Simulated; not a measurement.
# Formation energy of Ba_i in BaH₂

A Ba interstitial, placed in a void with 4 neighbours (Ba_i) in BaH₂ (Pnma), in a supercell of 96 atoms, by PBEsol. Formation energies are given under Ba-rich conditions. Each straight piece belongs to one charge state, whose charge is the slope; dots mark the transition levels.

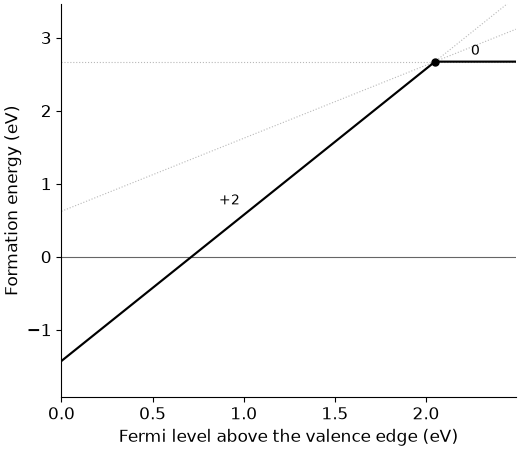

From the valence edge to the conduction edge the lowest charge state goes +2 → 0. The transition level is ε(+2/0) = 2.05 eV above the valence edge. +1 is never the lowest state: the defect goes from +2 straight to 0, which is called negative-U behaviour. The formation energy is negative below about 0.7 eV; the crystal would take up the defect until the Fermi level leaves that range.

Charge states from +2 to −1 were run. In charge state −1 carriers would sit in a band of the host, so it is left out. Only this site was run; in some charge states another one may be lower. Charged states carry corrections for the periodic images and the potential's zero, of up to 1.13 eV. The gap of 2.49 eV is that of PBEsol, which is as a rule too small; with a hybrid functional levels can move by several tenths of an eV too. Each limit is set by that element alone; where another compound of these elements is stable, the true range is narrower.

Values given without a source come from calculations.

Measured cost of this study's runs, whether or not they are used above, all on 4 threads of Arm Neoverse V1, shared host:

| run | level | formula | atoms | charge | k-mesh | cutoff | runs | wall time |
| --- | --- | --- | --- | --- | --- | --- | --- | --- |
| relaxation of atoms | PBEsol, spin-polarised | Ba33H64 | 97 | -1 | 1×1×1 | 420 eV | 1 | 17 min |
| relaxation of atoms | PBEsol | Ba33H64 | 97 | 0 | 1×1×1 | 420 eV | 1 | 6.1 min |
| relaxation of atoms | PBEsol, spin-polarised | Ba33H64 | 97 | +1 | 1×1×1 | 420 eV | 1 | 10 min |
| relaxation of atoms | PBEsol | Ba33H64 | 97 | +2 | 1×1×1 | 420 eV | 1 | 11 min |
| relaxation of atoms | PBEsol, spin-polarised | Ba33H64 | 97 | 0 | 1×1×1 | 420 eV | 1 | 13 min |
| relaxation of atoms | PBEsol | BaH2 | 24 | 0 | 2×1×2 | 420 eV | 1 | 7.1 s |
| SCF and bands | PBEsol | BaH2 | 12 | 0 | 4×7×4 | 420 eV | 2 | 49 s each |
| SCF and fields at the nuclei, from a saved state | PBEsol, spin-polarised | Ba33H64 | 97 | -1 | 2×2×2 | 420 eV | 1 | 9.6 min |
| SCF, from a saved state | PBEsol | Ba33H64 | 97 | 0 | 2×2×2 | 420 eV | 4 | 2.4 to 3 min each |
| SCF and fields at the nuclei, from a saved state | PBEsol, spin-polarised | Ba33H64 | 97 | +1 | 2×2×2 | 420 eV | 1 | 6.1 min |
| SCF, from a saved state | PBEsol | Ba33H64 | 97 | +2 | 2×2×2 | 420 eV | 1 | 2.8 min |
| SCF and fields at the nuclei, from a saved state | PBEsol, spin-polarised | Ba33H64 | 97 | 0 | 2×2×2 | 420 eV | 1 | 7.3 min |
| SCF | PBEsol | BaH2 | 24 | 0 | 4×2×4 | 420 eV | 1 | 14 s |
| place-levels (post-processing) | PBEsol | Ba33H64 | 97 | 0 | – | – | 1 | 0.57 s |

Each time is that of one step. Some steps read the files of earlier runs, which need not all be listed here.
